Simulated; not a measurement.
# Band structure of CdS under strain

Greenockite (CdS) (space group P6₃mc, No. 186); a = 4.150 Å and c = 6.737 Å. Computed with LDA (a plane-wave cutoff of 420 eV and 6 × 6 × 4 k-points). Changes of the cell edges count from the unstrained cell. Each panel has its zero at its own valence-band top.

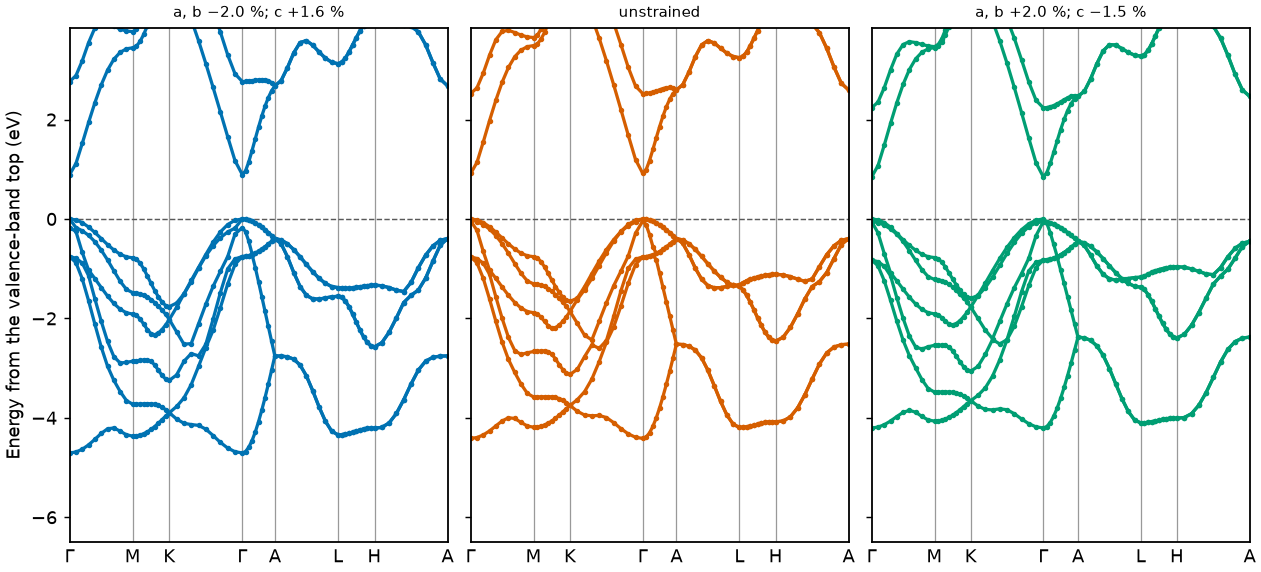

```
                 cell  gap on the path (eV)  smallest vertical gap (eV)  valence top  conduction bottom
a, b −2.0 %; c +1.6 %                  0.89                        0.89            Γ                  Γ
           unstrained                  0.91                        0.91            Γ                  Γ
a, b +2.0 %; c −1.5 %                  0.85                        0.85            Γ                  Γ
```

The gap on this path is largest in the unstrained cell, 0.91 eV, and smallest at a, b +2.0 %; c −1.5 %, 0.85 eV. LDA as a rule gives too small a gap, so the measured one is probably larger. The run leaves out spin–orbit coupling, which splits some of these bands by up to a few tenths of an eV.

What the underlying runs cost (SCF and bands, LDA, CdS, 4 atoms, k-mesh 6×6×4, cutoff 420 eV): 3 runs, 1.4 to 1.6 s each, on 1 × NVIDIA GB200 (shared by up to 2 runs) with 16 threads of Arm Neoverse V2, shared host.
